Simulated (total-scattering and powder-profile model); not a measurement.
# Ca₃V₂Si₃O₁₂: how vibrations blur the distances

Ca₃V₂Si₃O₁₂, cubic, space group Ia3̄d (No. 230); a = 12.229 Å (computed by DFT). G(r) was computed for X-rays from the same positions with three strengths of thermal motion, and cut at Q = 30 Å⁻¹.

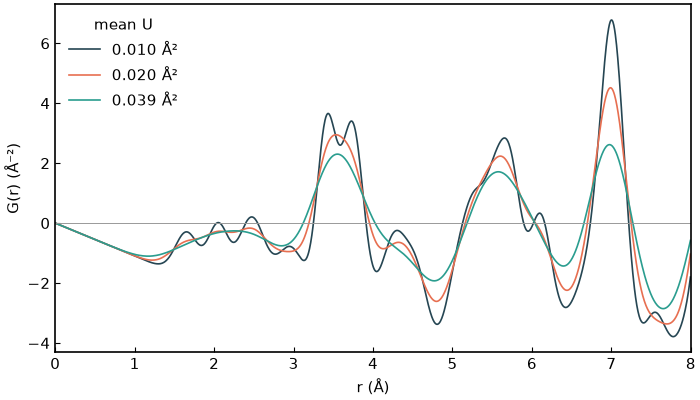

The highest peak shown, at 7.00 Å, sinks from 6.8 to 2.6 Å⁻² as the mean square displacement of the atoms (along one direction) goes from 0.010 to 0.039 Å². A pair's distance spreads by the displacements of both atoms, so its peak has the variance Uᵢ + Uⱼ; the number of pairs, and with it the area, stays. In this model the atoms move independently. Real neighbours move partly together, which keeps the first peaks sharper. The run says nothing on whether this crystal structure is the stable one.
